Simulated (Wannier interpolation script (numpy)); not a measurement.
# The intrinsic spin Hall effect of LaHg

LaHg in the cubic space group Pm3̄m; a = 3.864 Å. PBE with spin–orbit coupling in the unnamed code, Wannier interpolation from 4 × 4 × 4 to 64 × 64 × 64 k-points, with Fermi occupations at 300 K. The component σ^z_xy gives the flow along x of spin along z when the field points along y; the unit is (ħ/e) S/cm, and numbers given in ħ/2e are twice as large. In this cubic crystal one number holds for every such set of perpendicular axes, up to the sign.

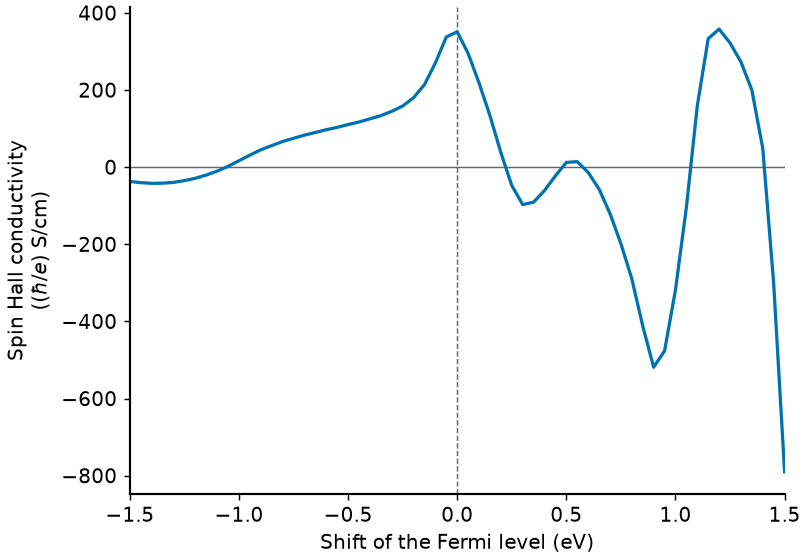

At the Fermi level the spin Hall conductivity is 351 (ħ/e) S/cm. It is sensitive to the filling: within 0.1 eV to either side it ranges from 218 to 351 (ħ/e) S/cm. The curve lies farthest from zero at +1.50 eV, the edge of the range, with −790 (ħ/e) S/cm. Other potentials or Wannier functions can move such values by a tenth or more. Small kinks in the curve can come from the finite mesh. Moving along the axis means filling or emptying the same bands, so it only hints at what an alloy would do. This is the intrinsic part alone; skew scattering and side jump are left out. Whether LaHg has this structure at room temperature isn't tested here.

Values given without a source come from calculations.

Run time: 60 s on 4 threads of Intel Xeon Platinum 8488C (Sapphire Rapids), shared host (Wannier interpolation script, sums over meshes up to 64×64×64, PBE, spin-orbit, LaHg, 2 atoms, k-mesh 4×4×4, cutoff 420 eV). The earlier runs whose files it reads are not counted.
